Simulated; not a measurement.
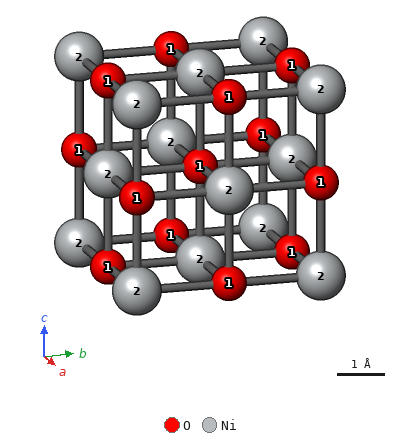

Figure 1. The input geometry (ball-and-stick view of the cell 4 times as large as that of the calculation, set on its symmetry axes, seen slightly off an axis; atoms are numbered from 1 in the order of the input). Near neighbours in the crystal (not all of them lie inside the picture): O has 6 Ni at 2.09 Å; Ni has 6 O at 2.09 Å.

# Run report: NiO, single-point calculation

System: NiO (Fm-3m, 2 atoms in the cell).
Method: DFT, PBE, PAW, plane waves, scalar-relativistic, no spin polarisation.

The structure derives from an entry of the Crystallography Open Database. It belongs to a series of runs on one base structure; here: beta lowered to 0.225. Figures and captions count atoms from 1; the log counts them from 0 in places.

## Input
```yaml
crystal:
  lattice:
    - [0.0, 2.0893, 2.0893]
    - [2.0893, 0.0, 2.0893]
    - [2.0893, 2.0893, 0.0]
  atoms:
    - { symbol: O, position: [0.5, 0.5, 0.5] }
    - { symbol: Ni, position: [0.0, 0.0, 0.0] }
hamiltonian:
  xc: pbe
  pseudopotentials: { kind: paw }
basis:
  ecutwfc: 420
kpoints:
  mp_grid: { grid: [8, 8, 8] }
scf:
  occupations: { method: fermi_dirac, width: 0.03 }
  lower_state_search: "off"
  algorithm: density_mixing
  max_iter: 80
  mixing: { algorithm: anderson, ndim: 1, beta: 0.225, preconditioner: none }
output:
  forces: true
  stress: true
```

Run on 2 threads of Arm Neoverse V1, 24 GiB of memory available, shared host.

Launched with:
```bash
dft run input.yaml --threads 2 --pin off --max-ram 5120MiB --backend cpu --events-out ev --progress --plain --runs-dir out
```

## The program's output
```
Engine: dft, aarch64-unknown-linux-gnu
Pseudopotentials: kind: paw
Pseudopotential: O, paw, valence charge 6, recommended cutoff 420 eV (normal), O.paw
Pseudopotential: Ni, paw, valence charge 18, recommended cutoff 420 eV (normal), Ni.paw
Functional definition: PBE
  parameter kappa = 0.804
  parameter beta = 0.06672455060314922
  exchange = pbe_x(kappa = kappa, mu = beta*pi^2/3)
  correlation = pbe_c(beta = beta)
Crystal: 2 atoms, lattice volume = 18.240 Å³
Basis set: ecut = 420 eV, 339 PW (Γ), exchange–correlation on 40×40×40 points (8 copies of the dense FFT grid, shifted against one another)
Bands: 16, of which v1, the nominal top of the filled ones, is band 12 counted from 1 (11 counted from 0)
Symmetry: 48 space group operations
Space group: Fm-3m (ITA 225), of the structure as read, at distance tolerance 2.6e-5 Å
k-points: 29 of 512
Non-local potential: O, projectors of the file, l = 0: 2, l = 1: 2, l = 2: 1
Non-local potential: Ni, projectors of the file, l = 0: 3, l = 1: 2, l = 2: 3, l = 3: 1
PAW form: soft (Blöchl's): semilocal exchange-correlation on the pseudo side does not see the compensation charge
PAW one-centre angular grid: O, 110 points (default); XC on 64 Gauss nodes
PAW one-centre angular grid: Ni, 590 points (default); XC on 64 Gauss nodes
Initial density: superposition of atomic densities (neutral atoms: chi_scale 0, normalization atom), corrected by the library's trained network
Initial wavefunctions: pseudopotential atomic-orbital guess
Functional: x = pbe(κ = 0.804, μ = 0.2195149727645171), c = pbe(β = 0.06672455060314922)
SCF iter   1: F=—  HF=-6405.546393 eV  |F-HF|=—  |Δ(HF+E_count)|=         —  Δρ=4.42e-3  dr2=3.03e-3  ethr=1.77e-3  ⟨swp⟩=4.9  Hψ=2025  notcnv=0
SCF iter   2: F=—  HF=-6405.546321 eV  |F-HF|=—  |Δ(HF+E_count)|=   7.21e-5  Δρ=2.00e-3  dr2=3.43e-4  ethr=1.26e-5  ⟨swp⟩=2.4  Hψ=1076  notcnv=0  defer=1
SCF iter   3: F=—  HF=-6405.546307 eV  |F-HF|=—  |Δ(HF+E_count)|=   1.39e-5  Δρ=9.13e-4  dr2=1.02e-4  ethr=1.43e-6  ⟨swp⟩=2.3  Hψ=710  notcnv=0  defer=1
SCF iter   4: F=—  HF=-6405.546321 eV  |F-HF|=—  |Δ(HF+E_count)|=   1.39e-5  Δρ=6.35e-4  dr2=1.63e-5  ethr=4.26e-7  ⟨swp⟩=2.0  Hψ=575  notcnv=0  defer=1
SCF iter   5: F=—  HF=-6405.546344 eV  |F-HF|=—  |Δ(HF+E_count)|=   2.37e-5  Δρ=4.19e-4  dr2=1.03e-5  ethr=6.80e-8  ⟨swp⟩=2.4  Hψ=657  notcnv=0  defer=1
SCF iter   6: F=—  HF=-6405.546353 eV  |F-HF|=—  |Δ(HF+E_count)|=   8.71e-6  Δρ=3.30e-4  dr2=3.85e-6  ethr=4.31e-8  ⟨swp⟩=1.0  Hψ=462  notcnv=0  defer=1
SCF iter   7: F=—  HF=-6405.546359 eV  |F-HF|=—  |Δ(HF+E_count)|=   5.56e-6  Δρ=2.45e-4  dr2=2.44e-6  ethr=1.61e-8  ⟨swp⟩=1.0  Hψ=462  notcnv=0  defer=1
SCF iter   8: F=—  HF=-6405.546362 eV  |F-HF|=—  |Δ(HF+E_count)|=   3.49e-6  Δρ=1.91e-4  dr2=1.25e-6  ethr=1.01e-8  ⟨swp⟩=1.0  Hψ=462  notcnv=0  defer=1
SCF iter   9: F=—  HF=-6405.546364 eV  |F-HF|=—  |Δ(HF+E_count)|=   2.18e-6  Δρ=1.46e-4  dr2=7.37e-7  ethr=5.20e-9  ⟨swp⟩=1.0  Hψ=462  notcnv=0  defer=1
SCF iter  10: F=—  HF=-6405.546366 eV  |F-HF|=—  |Δ(HF+E_count)|=   1.35e-6  Δρ=1.13e-4  dr2=4.12e-7  ethr=3.07e-9  ⟨swp⟩=1.0  Hψ=462  notcnv=0  defer=1
SCF iter  11: F=—  HF=-6405.546366 eV  |F-HF|=—  |Δ(HF+E_count)|=   8.39e-7  Δρ=8.75e-5  dr2=2.40e-7  ethr=1.72e-9  ⟨swp⟩=1.0  Hψ=462  notcnv=0  defer=1
SCF iter  12: F=—  HF=-6405.546367 eV  |F-HF|=—  |Δ(HF+E_count)|=   5.19e-7  Δρ=6.79e-5  dr2=1.39e-7  ethr=1.00e-9  ⟨swp⟩=1.0  Hψ=462  notcnv=0  defer=1
SCF iter  13: F=-6405.546368 eV  HF=-6405.546367 eV  |F-HF|=4.91e-7  |Δ(HF+E_count)|=   3.20e-7  Δρ=5.26e-5  dr2=8.17e-8  ethr=4.17e-10  ⟨swp⟩=3.4  Hψ=1334  notcnv=0
SCF 1 converged in 13 iterations: F = -6405.546368 eV  dr2 = 8.17e-8
  greatest PAW one-centre occupation: 1.001 electrons in one spin orbital (limit 2), on the Ni atom at site 1 (counted from 0), in its partial waves of l = 1
```

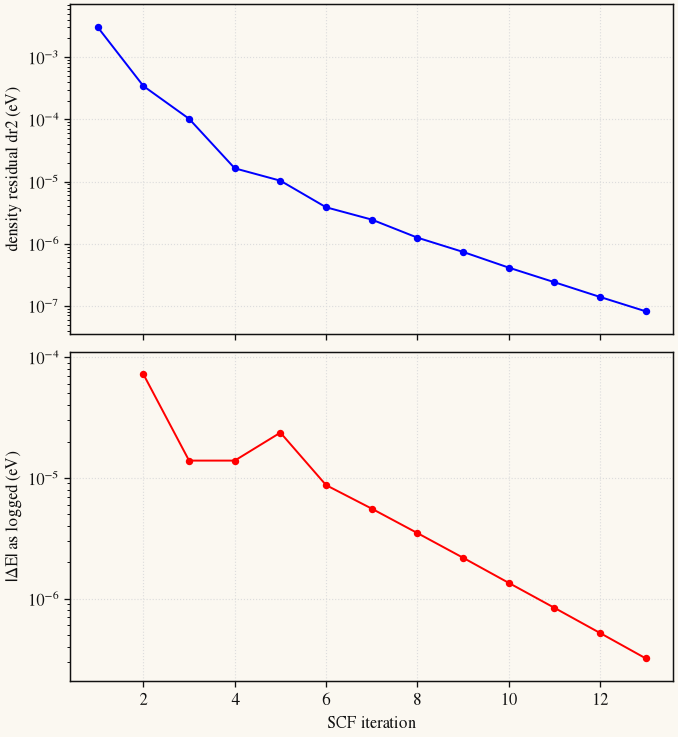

Figure 2. Convergence of the self-consistent field: density residual dr2 and size of the energy change against the SCF iteration. The residual falls at every step.

```
SCF converged after 13 iterations
Stability not checked: this state was not tested for a lower state beside it, because the mixer in use, unlike msr1, does not test its closes by its own steps (another_mixer; see scf.mixing.algorithm and scf.lower_state_search)
Free energy (F): -6405.546368 eV
Harris-Foulkes:  -6405.546367 eV  (|F-HF|=4.91e-7)
Internal energy: -6405.537013 eV  (E = F + TS)
E sigma→0 (E₀):  -6405.541690 eV
Entropy (-TS):   -0.009355 eV (-4.677 meV/atom)
Fermi energy:    14.435479 eV
--- Per-component energies (eV) ---
  E_band       = -322.975695
  E_kinetic    = 453.372065
  E_local      = -4008.642272  (includes V_loc(G=0)·N_el)
  E_nonlocal   = 693.877341
  E_hartree    = 1654.847971
  E_xc         = -156.115070
  E_vxc        = -200.278768  (∫ρ·V_xc dr)
  E_paw        = -1793.374965  (= ΣΔE_a)
  E_vpaw       = -571.005349  (= ΣTr[D̂ρ^β])
  E_aug_tail   = 0.002721  (compensation charges beyond the density's cutoff)
  E_ewald      = -3249.504805
  E_smearing   = -0.009355  (= −TS)
  E_closure    = 0.000000  (closes the sum)
  Σ components = -6405.546368   (vs F -6405.546368, Δ=0.00e0)
--- Forces (eV/Å), atoms counted from 1 ---
  atom   1  O      0.00000000     0.00000000     0.00000000
  atom   2  Ni    -0.00000000    -0.00000000     0.00000000
  max |Σ_I F_I| component: 3.75e-30 eV/Å
--- Stress (GPa, compression-positive) ---
       -2.164634      -0.000000       0.000000
       -0.000000      -2.164634      -0.000000
        0.000000      -0.000000      -2.164634
  P = ⅓ Tr σ = -2.1646 GPa (-21.646 kbar)
```

## Summary

```tsv
quantity	value
outcome	converged
space group (tolerance 0.01 Å)	Fm-3m (225)
electrons treated	24
free energy	−6405.5464 eV
Fermi energy	14.435 eV
pressure	−2.16 GPa
largest force (length of the vector)	under 0.001 eV/Å
wall time	0.63 s (CPU time 1.1 s)
peak memory	0.26 GiB
```

## Notes

The run has no spin polarisation, so a magnetic state may lie lower.
